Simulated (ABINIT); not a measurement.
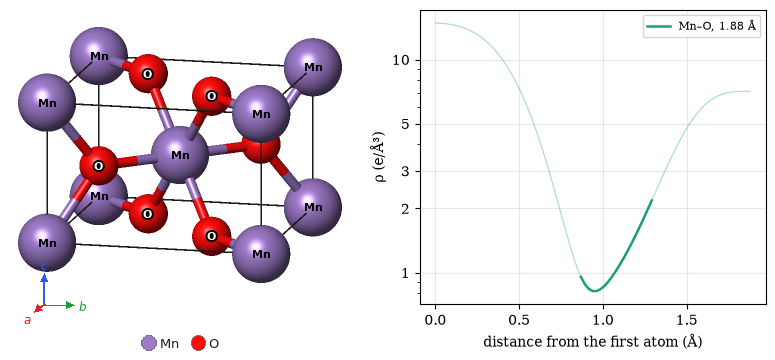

The picture shows: MnO₂. Valence charge density (pseudo) along straight lines between neighbouring atoms. Thin, pale parts lie inside the atomic spheres. The structure is drawn too.

Space group P4₂/mnm; a structure from a database of computed crystals, not necessarily the ambient phase; computed pressure about −2 GPa in this cell; spin-polarised.

These are results of ABINIT, Kohn-Sham DFT of a periodic cell, PBEsol, JTH PAW PBE v2.0, not measurements.

In a PAW calculation such maps are meaningful between the atoms, not at the nuclei.

Question: What can be read from the curves?

Answer: Mn–O (1.88 Å): ρ at the midpoint is about 0.82 e/Å³.

Timing: the PBEsol single point behind this (6 atoms in its input) took 11 min of wall time on one thread of Arm Neoverse V2. The command was `abinit run.abi > log 2>&1`. The host was shared with other jobs, which can slow a run.
